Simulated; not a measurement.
**Single-point calculation, with input and output: CH₆F₂Si₂**

The run: single-point calculation of CH₆F₂Si₂. Method and program: RKS PBE-QIDH (frozen core)/def2-TZVPP.

The geometry comes from this level: PBE0-D4/def2-TZVP.

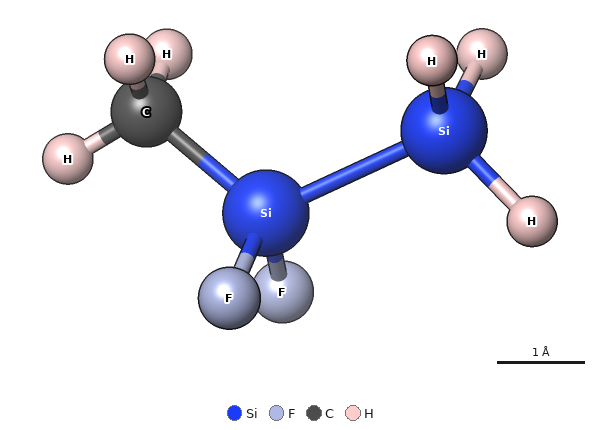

Fig. 1: The structure as given in the input (ball-and-stick view, seen at a tilt). Bond lengths as drawn: C–H 1.09 Å, C–Si 1.85 Å, F–Si 1.60 Å, H–Si 1.49 Å and Si–Si 2.34 Å.

## Input
```yaml
crystal:
  periodic: [false, false, false]
  atoms:
    - {symbol: Si, position_ang: [-0.293968, 1.122434, -0.448069]}
    - {symbol: Si, position_ang: [1.757525, 0.086389, -0.911625]}
    - {symbol: F, position_ang: [-1.428334, -0.001920, -0.401615]}
    - {symbol: F, position_ang: [-0.667612, 2.075251, -1.675114]}
    - {symbol: C, position_ang: [-0.376939, 2.108806, 1.111144]}
    - {symbol: H, position_ang: [1.685888, -0.665663, -2.191123]}
    - {symbol: H, position_ang: [2.101067, -0.851020, 0.191358]}
    - {symbol: H, position_ang: [2.823861, 1.119477, -1.006939]}
    - {symbol: H, position_ang: [-0.176998, 1.476709, 1.979640]}
    - {symbol: H, position_ang: [-1.370517, 2.549800, 1.227011]}
    - {symbol: H, position_ang: [0.359001, 2.916297, 1.097679]}
basis:
  gaussian: {orbitals: def2-TZVPP}
hamiltonian: {xc: {name: PBE-QIDH}}
```

Machine: 4 CPU threads, shared host.

Launched with:
```bash
dft run in.yaml --threads 4 --pin off --events-out ev --progress --plain --max-ram 46080MiB --backend cpu
```

## What the program printed
```
Functional definition: PBE-QIDH
  name "PBE-QIDH"
  cite "Brémond, Sancho-García, Pérez-Jiménez & Adamo, J. Chem. Phys. 141, 031101 (2014) doi:10.1063/1.4890314"
  cite "Perdew, Burke & Ernzerhof, Phys. Rev. Lett. 77, 3865 (1996) doi:10.1103/PhysRevLett.77.3865"
  parameter a = 3^(-1/3)
  parameter c = 1/3
  exchange = (1 - a)*pbe_x + a*exact_x
  correlation = (1 - c)*pbe_c + c*(mp2_os + mp2_ss)
1539 factors; integrals over basis functions are off by at most 1.1e-3 eV
mean field evaluation 1: about -22299.2525 eV, gradient 4.6e1 eV
mean field evaluation 2: about -22299.4172 eV, gradient 4.7e1 eV
mean field evaluation 4: about -22303.3278 eV, gradient 3.7e0 eV
mean field evaluation 8: about -22303.3710 eV, gradient 1.8e-1 eV
mean field evaluation 16: about -22303.3711 eV, gradient 8.5e-5 eV
mean field -22303.37107526 eV, -819.6337692480 hartree, gradient 9.9e-6 eV, S^2 0.000000; 0 other end points of the search recorded, 0 dependent functions left out
13 core orbitals not correlated: weight in the atoms' cores, before any rotation towards them, 1.000 or more for the frozen orbitals, at most 0.000 for the correlated occupied ones
reference -22303.37108884 eV, -819.6337697469 hartree; 16, 16 occupied and 232, 232 virtual orbitals, 1539 factors
second order -27.96844462 eV of doubles, -0.00000000 eV of singles
Total energy: -22312.69390371 eV, -819.9763768742 hartree
```

## Key numbers

- outcome: converged
- total energy: −22312.6939 eV
- mean-field energy: −22303.3711 eV
- SCF solution under orbital rotations: stable
- wall time: 5.5 s (CPU time 15 s)
- peak memory: 0.9 GiB

Hardware: 4 threads of AMD EPYC 7R13. The machine was shared, and the program was a development build.
